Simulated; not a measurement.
# In2O3: the cost of one run

Program: an electronic-structure code. Level of theory: DFT PBEsol, scalar-relativistic, plane waves, PAW. These are calculated values, not measurements.

3 further runs of the same task are left out: 3 set aside as unsound or not needed. Runs told in other sessions of the task aren't counted.

## 1. The structure to begin with

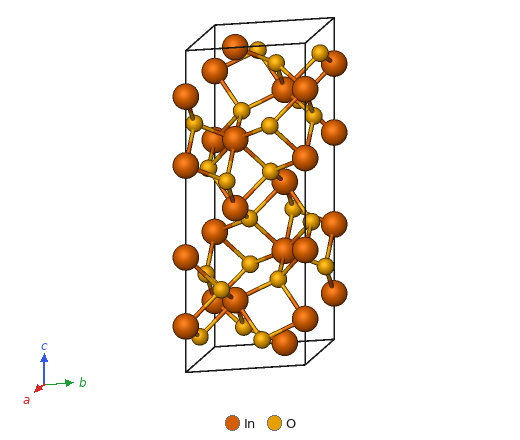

Start, viewed slightly off an axis; indium orange, oxygen amber. The cell drawn here is the conventional one.

Coordinates:

```cif
data_structure
_symmetry_space_group_name_H-M 'R-3c:H'
_symmetry_Int_Tables_number 167
_cell_length_a 5.5162
_cell_length_b 5.5162
_cell_length_c 14.5911
_cell_angle_alpha 90.000
_cell_angle_beta 90.000
_cell_angle_gamma 120.000
_cell_volume 384.50
loop_
_atom_site_label
_atom_site_type_symbol
_atom_site_symmetry_multiplicity
_atom_site_Wyckoff_symbol
_atom_site_fract_x
_atom_site_fract_y
_atom_site_fract_z
_atom_site_occupancy
In1 In 12 c 0.33333 0.66667 0.30955 1
O1 O 18 e 0.96316 0.62983 0.08333 1
```

## 2. At the starting volume (PBEsol, 6×6×6 mesh)

input.yaml

```yaml
crystal:
  lattice:
    - [2.7581043173, 1.59239227, 4.8636867567]
    - [-2.7581043173, 1.59239227, 4.8636867567]
    - [0.0, -3.18478454, 4.8636867567]
  atoms:
    - { symbol: In, position: [0.642884, 0.642884, 0.642884] }
    - { symbol: In, position: [0.857116, 0.857116, 0.857116] }
    - { symbol: In, position: [0.357116, 0.357116, 0.357116] }
    - { symbol: In, position: [0.142884, 0.142884, 0.142884] }
    - { symbol: O, position: [0.0464953, 0.75, 0.4535047] }
    - { symbol: O, position: [0.75, 0.4535047, 0.0464953] }
    - { symbol: O, position: [0.4535047, 0.0464953, 0.75] }
    - { symbol: O, position: [0.9535047, 0.25, 0.5464953] }
    - { symbol: O, position: [0.5464953, 0.9535047, 0.25] }
    - { symbol: O, position: [0.25, 0.5464953, 0.9535047] }
basis:
  ecutwfc: 420
kpoints:
  mp_grid: { grid: [6, 6, 6] }
hamiltonian:
  xc: pbesol
scf:
  occupations: { method: gaussian, width: 0.1 }
output:
  forces: true
  stress: true
  eigenvalues: true
```

Started as:

```bash
$ dft run input.yaml --threads 8 --pin off --max-ram 16384MiB --backend cpu --events-out ev --progress --plain --runs-dir out
```

What time and memory should one allow on 8 threads of Arm Neoverse V1, shared host?

About 2.1 s, with a peak of 0.71 GiB.
